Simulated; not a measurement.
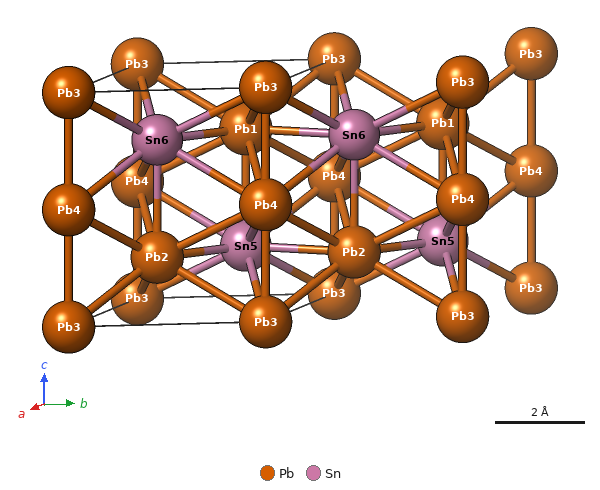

Fig. 1: The input geometry (ball-and-stick view of the cell of the calculation, repeated 1 × 2 × 1, seen slightly off an axis; atoms are numbered from 1 in the order of the input). An atom can appear more than once, as a periodic image. Near neighbours in the periodic cell (some may lie outside the picture): Pb has 6 Pb at 2.92 Å and 5 Sn at 2.60 to 2.67 Å; Pb has 8 Pb at 2.67 to 2.92 Å and 6 Sn at 2.92 Å; Sn has 11 Pb at 2.60 to 2.92 Å.

SnPb$_{2}$: geometry relaxation (part 1 of 2)

System: SnPb$_{2}$ (6 atoms in the cell).
Method: DFT PBEsol, scalar-relativistic, plane waves, PAW, no spin polarisation.

The structure was made by swapping elements on the sites of another compound; it need not be a known phase. It belongs to a series of runs on one base structure; here: Ti -> Pb on all its sites, cell and atoms relaxed. Figures and captions count atoms from 1; the log counts them from 0 in places.

## The input
```yaml
crystal:
  lattice:
    - [4.4951888802, 0.0, 0.0]
    - [-2.2475944401, 3.8929477651, 0.0]
    - [0.0, 0.0, 5.330715521]
  atoms:
    - { symbol: Pb, position: [0.3333333333, 0.6666666667, 0.75] }
    - { symbol: Pb, position: [0.6666666667, 0.3333333333, 0.25] }
    - { symbol: Pb, position: [0.0, 0.0, 0.0] }
    - { symbol: Pb, position: [0.0, 0.0, 0.5] }
    - { symbol: Sn, position: [0.3333333333, 0.6666666667, 0.25] }
    - { symbol: Sn, position: [0.6666666667, 0.3333333333, 0.75] }
basis:
  ecutwfc: 420
kpoints:
  mp_grid: { grid: [6, 6, 4] }
hamiltonian:
  xc: pbesol
scf:
  occupations: { method: gaussian, width: 0.1 }
output:
  forces: true
  stress: true
  eigenvalues: true
relax:
  adjacent_minimum: "off"
  f_tol: 0.05
  max_steps: 60
  cell: { stress_tol: 0.5 }
```

Command:
```bash
dft run input.yaml --threads 1 --pin off --max-ram 2560MiB --backend cpu --events-out ev --progress --plain --runs-dir out
```

## What the program printed
```
Engine: dft, aarch64-unknown-linux-gnu
Pseudopotentials: kind: paw
Pseudopotential: Pb, paw, valence charge 14, recommended cutoff 420 eV (normal), Pb.paw
Pseudopotential: Sn, paw, valence charge 14, recommended cutoff 420 eV (normal), Sn.paw
Functional definition: PBEsol
  exchange = pbesol_x
  correlation = pbesol_c
Crystal: 6 atoms, lattice volume = 93.285 Å³
Basis set: ecut = 420 eV, 1847 PW (Γ), exchange–correlation on 64×64×72 points (8 copies of the dense FFT grid, shifted against one another)
Bands: 51, of which v1, the nominal top of the filled ones, is band 42 counted from 1 (41 counted from 0)
Symmetry: 24 space group operations
Space group: P63/mmc (ITA 194), of the structure as read, at distance tolerance 4.5e-5 Å
k-points: 21 of 144
Non-local potential: Pb, projectors of the file, l = 0: 2, l = 1: 2, l = 2: 2, l = 3: 2
Non-local potential: Sn, projectors of the file, l = 0: 2, l = 1: 2, l = 2: 2, l = 3: 2
PAW form: soft (Blöchl's): semilocal exchange-correlation on the pseudo side does not see the compensation charge
PAW frozen core: Pb, regenerated for the run's functional, and the local potential with it (the file was generated under x = pbe(κ = 0.804, μ = 0.2195149727645171), c = pbe(β = 0.06672455060314922))
PAW frozen core: Sn, regenerated for the run's functional, and the local potential with it (the file was generated under x = pbe(κ = 0.804, μ = 0.2195149727645171), c = pbe(β = 0.06672455060314922))
PAW one-centre angular grid: Pb, 590 points (default); XC on 64 Gauss nodes
PAW one-centre angular grid: Sn, 590 points (default); XC on 64 Gauss nodes
Initial density: superposition of atomic densities (neutral atoms: chi_scale 0, normalization atom), corrected by the library's trained network
Initial wavefunctions: pseudopotential atomic-orbital guess
Functional: x = pbesol(κ = 0.804, μ = 0.12345679012345678), c = pbesol(β = 0.046)
SCF iter   1: F=—  HF=-58900.311858 eV  |F-HF|=—  |Δ(HF+E_count)|=         —  Δρ=8.14e-3  dr2=5.35e-2  ethr=1.77e-3  ⟨swp⟩=13.0  Hψ=6570  notcnv=0  defer=5
preconditioner: auto → Resta (q_TF=auto, 2.681 Å⁻¹)  ε∞=4.1  [insulator: Δε(μ)=0.188 eV  Ē_g=20.079 eV  σ=0.100 eV  W_gap=0.61  n_scr=22 (ndim 8)  ℏωp=35.2 eV  f_vac=0.000  D(μ)=2.52/eV (n_scr^D=20)  ε∞_Penn≈4.1]
SCF iter   2: F=—  HF=-58900.296535 eV  |F-HF|=—  |Δ(HF+E_count)|=   1.53e-2  Δρ=3.64e-3  dr2=1.03e-2  ethr=6.37e-5  ⟨swp⟩=2.4  Hψ=2045  notcnv=0  defer=13
SCF iter   3: F=—  HF=-58900.294079 eV  |F-HF|=—  |Δ(HF+E_count)|=   2.46e-3  Δρ=9.43e-4  dr2=4.35e-4  ethr=1.23e-5  ⟨swp⟩=2.0  Hψ=1728  notcnv=0  defer=13
SCF iter   4: F=—  HF=-58900.294117 eV  |F-HF|=—  |Δ(HF+E_count)|=   3.86e-5  Δρ=8.83e-5  dr2=3.74e-6  ethr=5.18e-7  ⟨swp⟩=2.9  Hψ=2074  notcnv=0  defer=13
SCF iter   5: F=—  HF=-58900.294110 eV  |F-HF|=—  |Δ(HF+E_count)|=   7.38e-6  Δρ=1.88e-5  dr2=2.41e-7  ethr=4.46e-9  ⟨swp⟩=2.6  Hψ=2093  notcnv=0  defer=13
SCF iter   6: F=-58900.294110 eV  HF=-58900.294110 eV  |F-HF|=2.47e-8  |Δ(HF+E_count)|=   1.36e-7  Δρ=8.09e-6  dr2=4.29e-8  ethr=1.19e-10  ⟨swp⟩=14.9  Hψ=6826  notcnv=0
SCF 1 converged in 6 iterations: F = -58900.294110 eV  dr2 = 4.29e-8
  greatest PAW one-centre occupation: 0.992 electrons in one spin orbital (limit 2), on the Sn atom at site 5 (counted from 0), in its partial waves of l = 2
relax step   1: F+E_penalty+E_count = -58900.29410999 eV  Δ(F+E_penalty+E_count) = +0.000e0 eV  max|allowed force component| = 5.551e-17 eV/Å  Δτ_max = 0.0000 Å  P = +138.660 GPa  Ω = 93.285 Å³  (6 SCF iters, dr2 threshold 1.00e-7 eV, accepted)
Crystal: 6 atoms, lattice volume = 107.403 Å³
Basis set: ecut = 420 eV, 2089 PW (Γ), exchange–correlation on 64×64×72 points (8 copies of the dense FFT grid, shifted against one another)
Initial density: handed on by an earlier stage of this run
Initial wavefunctions: those handed on with the density
iter 1 solved again at ethr=7.24e-5 eV; its pass at ethr=3.10e-3 eV (dr2=6.08e-2 eV) is discarded
SCF iter   1: F=—  HF=-58909.457761 eV  |F-HF|=—  |Δ(HF+E_count)|=         —  Δρ=6.81e-3  dr2=6.23e-2  ethr=7.24e-5  ⟨swp⟩=1.9  Hψ=7393  notcnv=0
preconditioner: auto → Kerker (q_TF=auto, 2.619 Å⁻¹)  [metal: Δε(μ)=0.051 eV  Ē_g=19.324 eV  σ=0.100 eV  W_gap=0.27  n_scr=22 (ndim 8)  ℏωp=32.8 eV  f_vac=0.000  D(μ)=2.67/eV (n_scr^D=20)]
SCF iter   2: F=—  HF=-58909.446327 eV  |F-HF|=—  |Δ(HF+E_count)|=   1.14e-2  Δρ=4.28e-3  dr2=2.43e-2  ethr=7.24e-5  ⟨swp⟩=1.1  Hψ=1074  notcnv=0
SCF iter   3: F=—  HF=-58909.439783 eV  |F-HF|=—  |Δ(HF+E_count)|=   6.54e-3  Δρ=8.57e-4  dr2=4.06e-4  ethr=2.89e-5  ⟨swp⟩=2.0  Hψ=1759  notcnv=0
SCF iter   4: F=—  HF=-58909.439733 eV  |F-HF|=—  |Δ(HF+E_count)|=   5.02e-5  Δρ=1.52e-4  dr2=3.13e-5  ethr=4.84e-7  ⟨swp⟩=2.1  Hψ=1953  notcnv=0
SCF iter   5: F=—  HF=-58909.439715 eV  |F-HF|=—  |Δ(HF+E_count)|=   1.72e-5  Δρ=4.66e-5  dr2=3.28e-6  ethr=3.73e-8  ⟨swp⟩=2.0  Hψ=1968  notcnv=0
SCF iter   6: F=-58909.439715 eV  HF=-58909.439715 eV  |F-HF|=7.17e-8  |Δ(HF+E_count)|=   7.98e-8  Δρ=1.53e-5  dr2=2.21e-7  ethr=7.14e-10  ⟨swp⟩=11.7  Hψ=5412  notcnv=0
SCF 2 converged in 6 iterations: F = -58909.439715 eV  dr2 = 2.21e-7
relax step   2: F+E_penalty+E_count = -58909.43971523 eV  Δ(F+E_penalty+E_count) = -9.146e0 eV  max|allowed force component| = 1.899e-17 eV/Å  Δτ_max = 0.0000 Å  P = +75.653 GPa  Ω = 107.403 Å³  energy of the carried Pulay correction = -9.558e-3 eV  (6 SCF iters, dr2 threshold 6.00e-7 eV, accepted)
Crystal: 6 atoms, lattice volume = 122.991 Å³
Basis set: ecut = 420 eV, 2401 PW (Γ), exchange–correlation on 64×64×72 points (8 copies of the dense FFT grid, shifted against one another)
iter 1 solved again at ethr=5.34e-5 eV; its pass at ethr=3.10e-3 eV (dr2=4.49e-2 eV) is discarded
SCF iter   1: F=—  HF=-58914.823228 eV  |F-HF|=—  |Δ(HF+E_count)|=         —  Δρ=5.30e-3  dr2=4.56e-2  ethr=5.34e-5  ⟨swp⟩=1.6  Hψ=7306  notcnv=0
preconditioner: auto → Kerker (q_TF=auto, 2.560 Å⁻¹)  [metal: Δε(μ)=0.044 eV  Ē_g=18.551 eV  σ=0.100 eV  W_gap=0.24  n_scr=28 (ndim 8)  ℏωp=30.7 eV  f_vac=0.000  D(μ)=2.57/eV (n_scr^D=20)]
SCF iter   2: F=—  HF=-58914.814976 eV  |F-HF|=—  |Δ(HF+E_count)|=   8.25e-3  Δρ=3.33e-3  dr2=1.75e-2  ethr=5.34e-5  ⟨swp⟩=1.0  Hψ=1072  notcnv=0
SCF iter   3: F=—  HF=-58914.810654 eV  |F-HF|=—  |Δ(HF+E_count)|=   4.32e-3  Δρ=6.19e-4  dr2=2.59e-4  ethr=2.08e-5  ⟨swp⟩=2.0  Hψ=1754  notcnv=0
SCF iter   4: F=—  HF=-58914.810536 eV  |F-HF|=—  |Δ(HF+E_count)|=   1.19e-4  Δρ=1.13e-4  dr2=1.79e-5  ethr=3.09e-7  ⟨swp⟩=2.0  Hψ=1966  notcnv=0
SCF iter   5: F=—  HF=-58914.810525 eV  |F-HF|=—  |Δ(HF+E_count)|=   1.06e-5  Δρ=3.77e-5  dr2=2.36e-6  ethr=2.14e-8  ⟨swp⟩=2.0  Hψ=1966  notcnv=0
SCF iter   6: F=-58914.810525 eV  HF=-58914.810525 eV  |F-HF|=5.17e-8  |Δ(HF+E_count)|=   1.52e-8  Δρ=1.21e-5  dr2=1.76e-7  ethr=7.14e-10  ⟨swp⟩=10.2  Hψ=4946  notcnv=0
SCF 3 converged in 6 iterations: F = -58914.810525 eV  dr2 = 1.76e-7
  greatest PAW one-centre occupation: 0.991 electrons in one spin orbital (limit 2), on the Sn atom at site 5 (counted from 0), in its partial waves of l = 2
relax step   3: F+E_penalty+E_count = -58914.81052502 eV  Δ(F+E_penalty+E_count) = -5.371e0 eV  max|allowed force component| = 3.701e-17 eV/Å  Δτ_max = 0.0000 Å  P = +38.740 GPa  Ω = 122.991 Å³  energy of the carried Pulay correction = -1.867e-2 eV  (6 SCF iters, dr2 threshold 6.00e-7 eV, accepted)
Crystal: 6 atoms, lattice volume = 139.941 Å³
Basis set: ecut = 420 eV, 2739 PW (Γ), exchange–correlation on 64×64×72 points (8 copies of the dense FFT grid, shifted against one another)
iter 1 solved again at ethr=4.24e-5 eV; its pass at ethr=3.10e-3 eV (dr2=3.56e-2 eV) is discarded
SCF iter   1: F=—  HF=-58917.627934 eV  |F-HF|=—  |Δ(HF+E_count)|=         —  Δρ=4.38e-3  dr2=3.63e-2  ethr=4.24e-5  ⟨swp⟩=1.5  Hψ=7200  notcnv=0
preconditioner: auto → Kerker (q_TF=auto, 2.506 Å⁻¹)  [metal: Δε(μ)=0.070 eV  Ē_g=17.935 eV  σ=0.100 eV  W_gap=0.38  n_scr=40 (ndim 8)  ℏωp=28.8 eV  f_vac=0.000  D(μ)=2.69/eV (n_scr^D=20)]
SCF iter   2: F=—  HF=-58917.621782 eV  |F-HF|=—  |Δ(HF+E_count)|=   6.15e-3  Δρ=2.76e-3  dr2=1.42e-2  ethr=4.24e-5  ⟨swp⟩=1.0  Hψ=1072  notcnv=0
SCF iter   3: F=—  HF=-58917.618351 eV  |F-HF|=—  |Δ(HF+E_count)|=   3.43e-3  Δρ=4.03e-4  dr2=1.52e-4  ethr=1.69e-5  ⟨swp⟩=2.3  Hψ=1749  notcnv=0
SCF iter   4: F=—  HF=-58917.618161 eV  |F-HF|=—  |Δ(HF+E_count)|=   1.90e-4  Δρ=7.51e-5  dr2=6.01e-6  ethr=1.80e-7  ⟨swp⟩=2.1  Hψ=1971  notcnv=0
SCF iter   5: F=—  HF=-58917.618158 eV  |F-HF|=—  |Δ(HF+E_count)|=   3.02e-6  Δρ=2.66e-5  dr2=8.43e-7  ethr=7.14e-10  ⟨swp⟩=10.4  Hψ=5245  notcnv=0
SCF iter   6: F=-58917.618158 eV  HF=-58917.618158 eV  |F-HF|=1.78e-9  |Δ(HF+E_count)|=   2.32e-7  Δρ=6.17e-6  dr2=3.27e-8  ethr=7.14e-10  ⟨swp⟩=5.0  Hψ=3205  notcnv=0
SCF 4 converged in 6 iterations: F = -58917.618158 eV  dr2 = 3.27e-8
relax step   4: F+E_penalty+E_count = -58917.61815814 eV  Δ(F+E_penalty+E_count) = -2.808e0 eV  max|allowed force component| = 4.973e-17 eV/Å  Δτ_max = 0.0000 Å  P = +16.547 GPa  Ω = 139.941 Å³  energy of the carried Pulay correction = -2.723e-2 eV  (6 SCF iters, dr2 threshold 6.00e-7 eV, accepted)
Crystal: 6 atoms, lattice volume = 158.911 Å³
Basis set: ecut = 420 eV, 3063 PW (Γ), exchange–correlation on 64×64×72 points (8 copies of the dense FFT grid, shifted against one another)
iter 1 solved again at ethr=3.64e-5 eV; its pass at ethr=3.10e-3 eV (dr2=3.06e-2 eV) is discarded
SCF iter   1: F=—  HF=-58918.614442 eV  |F-HF|=—  |Δ(HF+E_count)|=         —  Δρ=4.31e-3  dr2=3.14e-2  ethr=3.64e-5  ⟨swp⟩=1.4  Hψ=7026  notcnv=0
preconditioner: auto → Kerker (q_TF=auto, 2.453 Å⁻¹)  [metal: Δε(μ)=0.022 eV  Ē_g=17.436 eV  σ=0.100 eV  W_gap=0.12  n_scr=40 (ndim 8)  ℏωp=27.0 eV  f_vac=0.000  D(μ)=3.30/eV (n_scr^D=20)]
SCF iter   2: F=—  HF=-58918.609760 eV  |F-HF|=—  |Δ(HF+E_count)|=   4.68e-3  Δρ=2.65e-3  dr2=1.23e-2  ethr=3.64e-5  ⟨swp⟩=1.0  Hψ=1071  notcnv=0
SCF iter   3: F=—  HF=-58918.606939 eV  |F-HF|=—  |Δ(HF+E_count)|=   2.82e-3  Δρ=3.50e-4  dr2=1.62e-4  ethr=1.47e-5  ⟨swp⟩=2.5  Hψ=1511  notcnv=0
SCF iter   4: F=—  HF=-58918.607161 eV  |F-HF|=—  |Δ(HF+E_count)|=   2.22e-4  Δρ=1.13e-4  dr2=1.33e-5  ethr=1.93e-7  ⟨swp⟩=2.0  Hψ=1965  notcnv=0
SCF iter   5: F=—  HF=-58918.607164 eV  |F-HF|=—  |Δ(HF+E_count)|=   3.48e-6  Δρ=2.08e-5  dr2=1.08e-6  ethr=1.58e-8  ⟨swp⟩=2.7  Hψ=1740  notcnv=0
SCF iter   6: F=-58918.607164 eV  HF=-58918.607164 eV  |F-HF|=4.45e-8  |Δ(HF+E_count)|=   2.03e-7  Δρ=4.98e-6  dr2=7.56e-8  ethr=7.14e-10  ⟨swp⟩=7.8  Hψ=4459  notcnv=0
SCF 5 converged in 6 iterations: F = -58918.607164 eV  dr2 = 7.56e-8
  greatest PAW one-centre occupation: 0.993 electrons in one spin orbital (limit 2), on the Sn atom at site 5 (counted from 0), in its partial waves of l = 2
relax step   5: F+E_penalty+E_count = -58918.60716419 eV  Δ(F+E_penalty+E_count) = -9.890e-1 eV  max|allowed force component| = 1.372e-16 eV/Å  Δτ_max = 0.0000 Å  P = +1.290 GPa  Ω = 158.911 Å³  energy of the carried Pulay correction = -3.549e-2 eV  (6 SCF iters, dr2 threshold 6.00e-7 eV, accepted)
Crystal: 6 atoms, lattice volume = 160.754 Å³
Basis set: ecut = 420 eV, 3087 PW (Γ), exchange–correlation on 64×64×72 points (8 copies of the dense FFT grid, shifted against one another)
iter 1 solved again at ethr=2.35e-7 eV; its pass at ethr=3.10e-3 eV (dr2=1.97e-4 eV) is discarded
SCF iter   1: F=—  HF=-58918.614000 eV  |F-HF|=—  |Δ(HF+E_count)|=         —  Δρ=4.26e-4  dr2=2.34e-4  ethr=2.35e-7  ⟨swp⟩=3.5  Hψ=6155  notcnv=0
preconditioner: auto → Kerker (q_TF=auto, 2.449 Å⁻¹)  [metal: Δε(μ)=0.036 eV  Ē_g=17.371 eV  σ=0.100 eV  W_gap=0.20  n_scr=40 (ndim 8)  ℏωp=26.8 eV  f_vac=0.000  D(μ)=3.41/eV (n_scr^D=20)]
SCF iter   2: F=—  HF=-58918.614274 eV  |F-HF|=—  |Δ(HF+E_count)|=   2.74e-4  Δρ=2.50e-4  dr2=8.78e-5  ethr=2.35e-7  ⟨swp⟩=1.0  Hψ=1073  notcnv=0
SCF iter   3: F=—  HF=-58918.614254 eV  |F-HF|=—  |Δ(HF+E_count)|=   2.00e-5  Δρ=3.91e-5  dr2=2.67e-6  ethr=1.05e-7  ⟨swp⟩=2.0  Hψ=1208  notcnv=0
SCF iter   4: F=-58918.614253 eV  HF=-58918.614253 eV  |F-HF|=1.55e-8  |Δ(HF+E_count)|=   8.28e-7  Δρ=1.08e-5  dr2=1.21e-7  ethr=7.14e-10  ⟨swp⟩=8.2  Hψ=4989  notcnv=0
SCF 6 converged in 4 iterations: F = -58918.614253 eV  dr2 = 1.21e-7
relax step   6: F+E_penalty+E_count = -58918.61425275 eV  Δ(F+E_penalty+E_count) = -7.089e-3 eV  max|allowed force component| = 1.318e-16 eV/Å  Δτ_max = 0.0000 Å  P = +0.063 GPa  Ω = 160.754 Å³  energy of the carried Pulay correction = -3.623e-2 eV  (4 SCF iters, dr2 threshold 6.00e-7 eV, accepted)
Basis set: ecut = 420 eV, 3087 PW (Γ), exchange–correlation on 80×80×90 points (8 copies of the dense FFT grid, shifted against one another)
Initial wavefunctions: pseudopotential atomic-orbital guess (no wavefunctions were taken with the density)
iter 1 solved again at ethr=9.61e-6 eV; its pass at ethr=3.10e-3 eV (dr2=8.07e-3 eV) is discarded
SCF iter   1: F=—  HF=-58919.001076 eV  |F-HF|=—  |Δ(HF+E_count)|=         —  Δρ=3.54e-3  dr2=7.17e-3  ethr=9.61e-6  ⟨swp⟩=2.0  Hψ=7146  notcnv=0
preconditioner: auto → Kerker (q_TF=auto, 2.449 Å⁻¹)  [metal: Δε(μ)=0.033 eV  Ē_g=17.364 eV  σ=0.100 eV  W_gap=0.18  n_scr=40 (ndim 8)  ℏωp=26.8 eV  f_vac=0.000  D(μ)=3.41/eV (n_scr^D=20)]
SCF iter   2: F=—  HF=-58918.998994 eV  |F-HF|=—  |Δ(HF+E_count)|=   2.08e-3  Δρ=1.67e-3  dr2=1.36e-3  ethr=8.53e-6  ⟨swp⟩=2.5  Hψ=1877  notcnv=0
SCF iter   3: F=—  HF=-58918.998800 eV  |F-HF|=—  |Δ(HF+E_count)|=   1.94e-4  Δρ=2.53e-4  dr2=3.32e-5  ethr=1.62e-6  ⟨swp⟩=2.0  Hψ=1593  notcnv=0
SCF iter   4: F=—  HF=-58918.998807 eV  |F-HF|=—  |Δ(HF+E_count)|=   6.62e-6  Δρ=4.22e-5  dr2=2.09e-6  ethr=3.95e-8  ⟨swp⟩=2.0  Hψ=1333  notcnv=0
SCF iter   5: F=—  HF=-58918.998858 eV  |F-HF|=—  |Δ(HF+E_count)|=   5.13e-5  Δρ=5.95e-6  dr2=5.13e-8  ethr=2.49e-9  ⟨swp⟩=3.0  Hψ=1989  notcnv=0
SCF iter   6: F=-58918.998858 eV  HF=-58918.998858 eV  |F-HF|=1.27e-9  |Δ(HF+E_count)|=   1.23e-8  Δρ=2.57e-6  dr2=5.75e-9  ethr=7.14e-12  ⟨swp⟩=8.4  Hψ=5200  notcnv=0
SCF 7 converged in 6 iterations: F = -58918.998858 eV  dr2 = 5.75e-9
relax step   7: F+E_penalty+E_count = -58918.99885790 eV  Δ(F+E_penalty+E_count) = -3.846e-1 eV  max|allowed force component| = 1.411e-16 eV/Å  Δτ_max = 0.0000 Å  P = +4.279 GPa  Ω = 160.754 Å³  stress off target by 4.28e0 GPa  SCF on the basis re-selected at this cell (its energy is not comparable with the rows above)  (6 SCF iters)
basis re-selected at this cell: Δ(F+E_penalty+E_count) = -3.846e-1 eV, ΔP = +4.215 GPa vs the last step (what re-selecting the basis moved, of the pressure what is left beyond the Pulay correction that the steps carried, after the strain that the cell walked since its last selection, with what the two solves' SCF thresholds leave and, on support functions, any second-order correction that the steps lacked; it is no measure of the basis error at this ecutwfc). The dense FFT grid was sized anew with the basis: this SCF ran on 40×40×45 points, the steps before it on 32×32×36, so part of this shift can come from that change (see relax.cell in the input reference). This SCF's stress stands 4.28e0 GPa from its target on what of the cell is left free (relax.cell.stress_tol is 5.00e-1 GPa) and its largest allowed force component is 1.41e-16 eV/Å (relax.f_tol is 5.00e-2 eV/Å): not within both, so this SCF does not close the relaxation
Crystal: 6 atoms, lattice volume = 167.332 Å³
Basis set: ecut = 420 eV, 3303 PW (Γ), exchange–correlation on 80×80×90 points (8 copies of the dense FFT grid, shifted against one another)
iter 1 solved again at ethr=2.55e-6 eV; its pass at ethr=3.10e-3 eV (dr2=2.14e-3 eV) is discarded
SCF iter   1: F=—  HF=-58919.120360 eV  |F-HF|=—  |Δ(HF+E_count)|=         —  Δρ=9.15e-4  dr2=2.81e-3  ethr=2.55e-6  ⟨swp⟩=3.0  Hψ=6543  notcnv=0
preconditioner: auto → Kerker (q_TF=auto, 2.432 Å⁻¹)  [metal: Δε(μ)=0.051 eV  Ē_g=17.212 eV  σ=0.100 eV  W_gap=0.28  n_scr=40 (ndim 8)  ℏωp=26.3 eV  f_vac=0.000  D(μ)=3.73/eV (n_scr^D=22)]
SCF iter   2: F=—  HF=-58919.119814 eV  |F-HF|=—  |Δ(HF+E_count)|=   5.46e-4  Δρ=5.50e-4  dr2=9.78e-4  ethr=2.55e-6  ⟨swp⟩=2.3  Hψ=1761  notcnv=0
SCF iter   3: F=—  HF=-58919.119579 eV  |F-HF|=—  |Δ(HF+E_count)|=   2.34e-4  Δρ=1.06e-4  dr2=2.19e-5  ethr=1.16e-6  ⟨swp⟩=3.0  Hψ=1766  notcnv=0
SCF iter   4: F=—  HF=-58919.119639 eV  |F-HF|=—  |Δ(HF+E_count)|=   6.00e-5  Δρ=1.45e-5  dr2=3.45e-7  ethr=7.14e-10  ⟨swp⟩=7.8  Hψ=5450  notcnv=0
SCF iter   5: F=-58919.119639 eV  HF=-58919.119640 eV  |F-HF|=3.44e-8  |Δ(HF+E_count)|=   7.84e-8  Δρ=5.79e-6  dr2=6.60e-8  ethr=4.11e-10  ⟨swp⟩=3.0  Hψ=4094  notcnv=0
SCF 8 converged in 5 iterations: F = -58919.119639 eV  dr2 = 6.60e-8
relax step   8: F+E_penalty+E_count = -58919.11963947 eV  Δ(F+E_penalty+E_count) = -1.208e-1 eV  max|allowed force component| = 1.480e-16 eV/Å  Δτ_max = 0.0000 Å  P = +1.753 GPa  Ω = 167.332 Å³  energy of the carried Pulay correction = -1.027e-3 eV  (5 SCF iters, dr2 threshold 6.00e-7 eV, accepted)
Crystal: 6 atoms, lattice volume = 172.786 Å³
Basis set: ecut = 420 eV, 3387 PW (Γ), exchange–correlation on 80×80×90 points (8 copies of the dense FFT grid, shifted against one another)
iter 1 solved again at ethr=1.56e-6 eV; its pass at ethr=3.10e-3 eV (dr2=1.31e-3 eV) is discarded
```

Run time: the PBEsol cell relaxation behind this (6 atoms in its input) needed 1.7 min of wall time on one thread of Arm Neoverse V1, with a peak memory of 0.49 GiB. The host was shared, so the time is rough. The program was a development build.
